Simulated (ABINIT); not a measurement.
# How the atoms of TaS₂ vibrate

TaS₂ (space group R3m, No. 160), a = 3.267 Å and c = 17.708 Å. Drawn are two of the zone-centre modes. The arrows give direction and relative size of each atom's displacement. Modes computed with LDA in ABINIT (a plane-wave cutoff of 680 eV and 9 × 9 × 9 k-points), at the computed lattice constants.

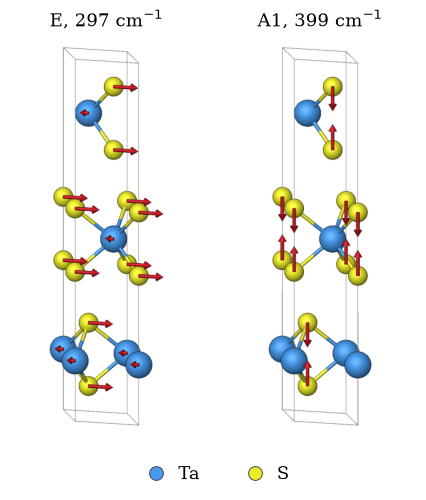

- The E mode at 297 cm⁻¹ is twofold, so the motion can also point elsewhere; in it S has 74 % of the kinetic energy.
- The A1 mode at 399 cm⁻¹: the Ta atom stays at rest and the S atoms move.

TaS₂ normally takes another structure (P6₃/mmc).

Wall times in the study that this comes from, which may hold more runs than are used here (ABINIT, LDA, TaS2, 3 atoms, k-mesh 9×9×9, cutoff 25 Ha), on shared hosts:

| run | hardware | wall time |
| --- | --- | --- |
| single point | 16 MPI ranks of Arm Neoverse V1 | 37 s |
| zone-centre linear response | 16 MPI ranks of Arm Neoverse V1 | 3.4 min |
| zone-centre analysis | 1 thread of Arm Neoverse V1 | 0.51 s |

Each time is that of one step. Some steps read the files of earlier runs, which need not all be listed here.
